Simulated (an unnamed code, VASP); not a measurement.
# EuO in two plane-wave programs

Aim: how closely do two programs agree when they are given the same cell, functional and k mesh? The cell comes out of the VASP series on this material, whose earlier steps may have relaxed, scaled or displaced it; both programs get it as it stands.

Method: plane waves, with VASP 6.6.1 beside it; relaxation of cell and atoms at PBE and relaxation of cell and atoms at PBEsol, DFT+U, in the unnamed code.

### Step 1. Set-up

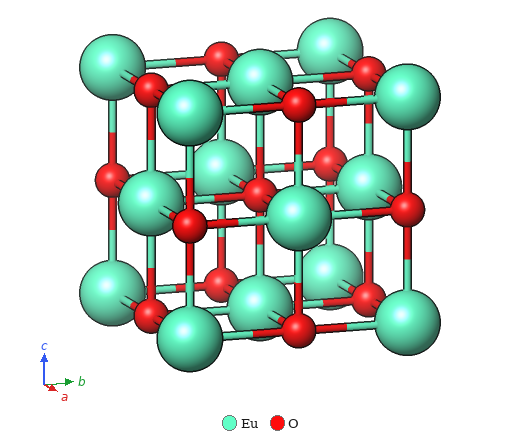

Start, viewed slightly off an axis; europium green, oxygen red. This picture shows the conventional cell, with its axes. Some periodic images of atoms are drawn too.

### Step 2. VASP: relaxation of cell and atoms, PBE

The relaxed volume is the usual yardstick between codes: its relative difference is about their pressure difference at one cell divided by the bulk modulus.

Lines of VASP's logs that name or quote its potential files are left out.

INCAR

```
SYSTEM = EuO
PREC = Accurate
ENCUT = 520
EDIFF = 1E-06
NELM = 150
ISMEAR = 0
SIGMA = 0.05
LREAL = .FALSE.
ALGO = Normal
GGA = PE
NBANDS = 23
ISPIN = 2
MAGMOM = 7 0
LASPH = .TRUE.
LMAXMIX = 6
AMIX = 0.2
BMIX = 1E-04
AMIX_MAG = 0.8
BMIX_MAG = 1E-04
LORBIT = 11
LWAVE = .FALSE.
LCHARG = .FALSE.
KPAR = 4
IBRION = 2
NSW = 50
ISIF = 3
EDIFFG = -0.006
```

POSCAR

```
EuO
1.0
    0.0000000000      2.5285058288      2.5285058288
    2.5285058288      0.0000000000      2.5285058288
    2.5285058288      2.5285058288      0.0000000000
Eu O
1 1
Direct
    0.0000000000      0.0000000000      0.0000000000
    0.5000000000      0.5000000000      0.5000000000
```

KPOINTS

```
Automatic mesh
0
Gamma
12 12 12
0 0 0
```

Potentials, in the order of the species: Eu and O (PBE family, release 64).

Launch:

```console
$ mpirun -np 4 vasp_std
```

Numbers of over 12 decimals in the logs are rounded to 6 here.

What it wrote:

```text
[banner, memory and clock lines left out]
running    4 mpi-ranks, on    1 nodes
 distrk:  each k-point on    1 cores,    4 groups
 distr:  one band on    1 cores,    1 groups

 POSCAR found type information on POSCAR EuO
 POSCAR found :  2 types and       2 ions
 LDA part: xc-table for (Slater+PW92), standard interpolation
 POSCAR, INCAR and KPOINTS ok, starting setup
 FFT: planning ... GRIDC
 FFT: planning ... GRID_SOFT
 FFT: planning ... GRID
 WAVECAR not read
 entering main loop
       N       E                     dE             d eps       ncg     rms          rms(c)
DAV:   1     0.139554035525E+03    0.13955E+03   -0.89052E+03  9471   0.475E+03
DAV:   2    -0.398362538657E+01   -0.14354E+03   -0.12500E+03  9181   0.410E+02
DAV:   3    -0.189813907456E+02   -0.14998E+02   -0.14587E+02  9231   0.103E+02
DAV:   4    -0.209811704885E+02   -0.19998E+01   -0.19712E+01 12534   0.228E+01
DAV:   5    -0.210284767569E+02   -0.47306E-01   -0.47283E-01  9889   0.521E+00    0.310E+01
DAV:   6    -0.221856591487E+02   -0.11572E+01   -0.42663E+00 10461   0.341E+01    0.228E+01
DAV:   7    -0.220798684542E+02    0.10579E+00   -0.11089E+00  9933   0.135E+01    0.174E+01
DAV:   8    -0.220545418347E+02    0.25327E-01   -0.17338E-01 11166   0.567E+00    0.133E+01
DAV:   9    -0.220585793239E+02   -0.40375E-02   -0.17480E-01 10215   0.836E+00    0.591E+00
DAV:  10    -0.220385434524E+02    0.20036E-01   -0.14933E-01  9771   0.752E+00    0.828E-01
DAV:  11    -0.220396641665E+02   -0.11207E-02   -0.75718E-03  9869   0.712E-01    0.424E-01
DAV:  12    -0.220395888364E+02    0.75330E-04   -0.63546E-04 12392   0.286E-01    0.448E-01
DAV:  13    -0.220395898648E+02   -0.10283E-05   -0.21531E-05 10841   0.300E-02    0.435E-01
DAV:  14    -0.220395503934E+02    0.39471E-04   -0.11134E-05  8748   0.514E-02    0.383E-01
DAV:  15    -0.220393971301E+02    0.15326E-03   -0.23929E-04  9106   0.214E-01    0.228E-01
DAV:  16    -0.220393868847E+02    0.10245E-04   -0.52304E-05 10761   0.863E-02    0.994E-02
DAV:  17    -0.220393871477E+02   -0.26300E-06   -0.69328E-07  6133   0.532E-03
   1 F= -.22039387E+02 E0= -.22038604E+02  d E =-.220394E+02  mag=     6.9540
 curvature:   0.00 expect dE= 0.000E+00 dE for cont linesearch  0.000E+00
 trial: gam= 0.00000 g(F)=  0.154E-60 g(S)=  0.206E-03 ort = 0.000E+00 (trialstep = 0.100E+01)
 search vector abs. value=  0.206E-03
 bond charge predicted
       N       E                     dE             d eps       ncg     rms          rms(c)
DAV:   1    -0.220508516634E+02   -0.11465E-01   -0.85663E-02  9706   0.353E+00    0.156E+00
DAV:   2    -0.220389223825E+02    0.11929E-01   -0.69833E-02  8626   0.461E+00    0.758E-01
DAV:   3    -0.220393679086E+02   -0.44553E-03   -0.15668E-03 11295   0.639E-01    0.309E-01
DAV:   4    -0.220393698027E+02   -0.18942E-05   -0.54020E-04 11982   0.270E-01    0.116E-01
DAV:   5    -0.220392822676E+02    0.87535E-04   -0.11068E-04 12368   0.737E-02    0.106E-01
DAV:   6    -0.220392533391E+02    0.28929E-04   -0.34711E-05 11444   0.414E-02    0.960E-02
DAV:   7    -0.220392465027E+02    0.68363E-05   -0.14324E-05 12146   0.208E-02    0.847E-02
DAV:   8    -0.220392495924E+02   -0.30896E-05   -0.42138E-05 12394   0.403E-02    0.545E-02
DAV:   9    -0.220392519992E+02   -0.24068E-05   -0.40945E-06  9916   0.315E-02    0.137E-02
DAV:  10    -0.220392523971E+02   -0.39794E-06   -0.12411E-06  7936   0.758E-03
   2 F= -.22039252E+02 E0= -.22038480E+02  d E =0.134751E-03  mag=     6.9557
 trial-energy change:    0.000135  1 .order    0.000064   -0.000206    0.000334
 step:   0.2386(harm=  0.3812)  dis= 0.00000  next Energy=   -22.039411 (dE=-0.236E-04)
 bond charge predicted
       N       E                     dE             d eps       ncg     rms          rms(c)
DAV:   1    -0.220471725162E+02   -0.79205E-02   -0.50200E-02  9760   0.266E+00    0.146E+00
DAV:   2    -0.220398876497E+02    0.72849E-02   -0.68697E-02  7962   0.447E+00    0.902E-01
DAV:   3    -0.220395184867E+02    0.36916E-03   -0.33624E-03  8969   0.117E+00    0.246E-01
DAV:   4    -0.220394742600E+02    0.44227E-04   -0.10594E-03 10418   0.548E-01    0.113E-01
DAV:   5    -0.220394297379E+02    0.44522E-04   -0.14894E-04 11725   0.961E-02    0.116E-01
DAV:   6    -0.220394268276E+02    0.29103E-05   -0.24347E-06  8393   0.113E-02    0.102E-01
DAV:   7    -0.220393878214E+02    0.39006E-04   -0.42822E-05 11510   0.468E-02    0.822E-02
DAV:   8    -0.220393795838E+02    0.82376E-05   -0.14002E-05 11757   0.240E-02    0.908E-02
DAV:   9    -0.220393791867E+02    0.39713E-06   -0.19807E-05 11389   0.332E-02    0.850E-02
DAV:  10    -0.220393812435E+02   -0.20569E-05   -0.37387E-06  9653   0.211E-02    0.275E-02
DAV:  11    -0.220393815043E+02   -0.26084E-06   -0.11821E-06  5873   0.899E-03
   3 F= -.22039382E+02 E0= -.22038602E+02  d E =0.564335E-05  mag=     6.9543
 curvature:  -0.18 expect dE=-0.458E-06 dE for cont linesearch -0.458E-06
 trial: gam= 0.00000 g(F)=  0.244E-60 g(S)=  0.254E-05 ort =-0.228E-04 (trialstep = 0.848E+00)
 search vector abs. value=  0.254E-05
 reached required accuracy - stopping structural energy minimisation
```

From OUTCAR (step 2):

```text
ion  position               nearest neighbor table
   1  0.000  0.000  0.000-   2 2.53   2 2.53   2 2.53   2 2.53   2 2.53   2 2.53
   2  0.500  0.500  0.500-   1 2.53   1 2.53   1 2.53   1 2.53   1 2.53   1 2.53

  LATTYP: Found a face centered cubic cell.
 ALAT       =     5.0570116576

 Subroutine GETGRP returns: Found 48 space group operations
 (whereof 48 operations were pure point group operations)

The static configuration has the point symmetry O_h .

 Found     72 irreducible k-points:

   k-points           NKPTS =     72   k-points in BZ     NKDIM =     72   number of bands    NBANDS=     23

   dimension x,y,z NGX =    28 NGY =   28 NGZ =   28
   dimension x,y,z NGXF=    56 NGYF=   56 NGZF=   56

   ENCUT  =  520.0 eV  38.22 Ry    6.18 a.u.   6.65  6.65  6.65*2*pi/ulx,y,z

   NELECT =      23.0000    total number of electrons

 k-points in reciprocal lattice and weights: Automatic mesh
   0.00000000  0.00000000  0.00000000       0.001
   0.08333333  0.00000000  0.00000000       0.005
   0.16666667  0.00000000  0.00000000       0.005
   0.25000000  0.00000000  0.00000000       0.005
   0.33333333  0.00000000  0.00000000       0.005
   0.41666667  0.00000000  0.00000000       0.005
   0.50000000  0.00000000  0.00000000       0.002
   0.08333333  0.08333333  0.00000000       0.003
   0.16666667  0.08333333  0.00000000       0.014
[...]
-0.33333333  0.50000000  0.16666667       0.007
  -0.25000000  0.50000000  0.25000000       0.003

 average (electrostatic) potential at core
       1 -37.9510       2 -71.2408

 E-fermi :   5.0281

 spin component 1
 k-point     1 :       0.0000    0.0000    0.0000
  band No.  band energies     occupation
    ...
      9       4.3297      1.00000
     10       4.7797      1.00000
     11       4.7797      1.00000
     12       4.7797      1.00000
     13       4.8329      1.00000
     14       5.1147      0.00718
     15       5.1147      0.00718
     16       5.1147      0.00718
     17       6.6262      0.00000
     18       6.6262      0.00000
    ...

 k-point     2 :       0.0833    0.0000    0.0000
  band No.  band energies     occupation
    ...
      9       4.3181      1.00000
     10       4.7473      1.00000
     11       4.7473      1.00000
     12       4.7803      1.00000
     13       4.9637      0.96575
     14       5.0609      0.17678
     15       5.0609      0.17678
     16       5.2916      0.00000
     17       6.6572      0.00000
     18       6.8060      0.00000
    ...

 k-point     3 :       0.1667    0.0000    0.0000
  band No.  band energies     occupation
    ...
     11       4.6766      1.00000
     12       4.7820      1.00000
     13       4.8863      0.99997
     14       4.9518      0.98462
     15       4.9518      0.98462
     16       6.1669      0.00000
     17       6.7476      0.00000
     18       7.2885      0.00000
     19       7.2885      0.00000
     20       9.8496      0.00000
    ...

 k-point     4 :       0.2500    0.0000    0.0000
  band No.  band energies     occupation
    ...
     11       4.6061      1.00000
     12       4.7843      1.00000
     13       4.8071      1.00000
     14       4.8538      1.00000
     15       4.8538      1.00000
     16       6.8850      0.00000
     17       7.3506      0.00000
     18       7.9660      0.00000
     19       7.9660      0.00000
     20      10.7158      0.00000
    ...

 k-point     5 :       0.3333    0.0000    0.0000
  band No.  band energies     occupation
    ...
     11       4.5532      1.00000
     12       4.7658      1.00000
     13       4.7866      1.00000
     14       4.7880      1.00000
     15       4.7880      1.00000
     16       7.0781      0.00000
     17       8.5865      0.00000
     18       8.7022      0.00000
     19       8.7022      0.00000
     20      11.6732      0.00000
    ...

 k-point     6 :       0.4167    0.0000    0.0000
  band No.  band energies     occupation
    ...
     11       4.5218      1.00000
     12       4.7522      1.00000
     13       4.7522      1.00000
     14       4.7533      1.00000
     15       4.7883      1.00000
     16       7.2633      0.00000
     17       9.2977      0.00000
     18       9.2977      0.00000
     19       9.6217      0.00000
     20      12.5705      0.00000
    ...

  Total       -0.0059195     -0.0059195     -0.0059195     -0.0000000      0.0000000     -0.0000000
  in kB       -0.2930713     -0.2930713     -0.2930713     -0.0000000      0.0000000     -0.0000000
  external PRESSURE =      -0.2930713 kB  Pullay stress =       0.0000000 kB

  energy-cutoff  :      520.00
  volume of cell :       32.36
      direct lattice vectors                 reciprocal lattice vectors
    -0.000000000  2.529281815  2.529281815    -0.197684575  0.197684575  0.197684575
     2.529281815  0.000000000  2.529281815     0.197684575 -0.197684575  0.197684575
     2.529281815  2.529281815  0.000000000     0.197684575  0.197684575 -0.197684575

 POSITION                                       TOTAL-FORCE (eV/Angst)
 -----------------------------------------------------------------------------------
     -0.00000      0.00000      0.00000         0.000000      0.000000      0.000000
      2.52928      2.52928      2.52928         0.000000     -0.000000     -0.000000
 -----------------------------------------------------------------------------------
    total drift:                                0.000000      0.000000      0.000000

  FREE ENERGIE OF THE ION-ELECTRON SYSTEM (eV)
  ---------------------------------------------------
  free  energy   TOTEN  =       -22.0393815043 eV

  energy  without entropy=      -22.0378220638  energy(sigma->0) =      -22.03860178

 reached required accuracy - stopping structural energy minimisation

 total charge
# of ion       s       p       d       f       tot
--------------------------------------------------
    1        2.033   5.769   0.429   6.601  14.831
    2        1.556   3.410   0.000   0.000   4.966
--------------------------------------------------
tot          3.589   9.179   0.429   6.601  19.797

 magnetization (x)
# of ion       s       p       d       f       tot
--------------------------------------------------
    1       -0.012  -0.105   0.152   6.542   6.577
    2       -0.004  -0.093   0.000   0.000  -0.097
--------------------------------------------------
tot         -0.016  -0.198   0.152   6.542   6.480

[... 6 further parts left out ...]
```

CONTCAR:

```
EuO
   1.00000000000000
    -0.0000000000000000    2.5292818149237366    2.5292818149237366
     2.5292818149237366    0.0000000000000000    2.5292818149237366
     2.5292818149237366    2.5292818149237366    0.0000000000000000
  Eu              O
     1     1
Direct
     0.0000000000000000    0.0000000000000000    0.0000000000000000
     0.5000000000000000    0.5000000000000000    0.5000000000000000
```

(Part 1 of 2 ends here.)

[Lines on the potential files, build, host, timing and source positions are cut from VASP's logs without a mark.]

[Logs are printed without paths, hosts, clocks, repeated set-up lines and the standing remarks that a program may print on its own settings, such as how far it seeks lower states.]

[Hosts, paths, dates, database ids (printed as entryN), source tags and the programs' standing remarks are cut or masked in the printed files.]
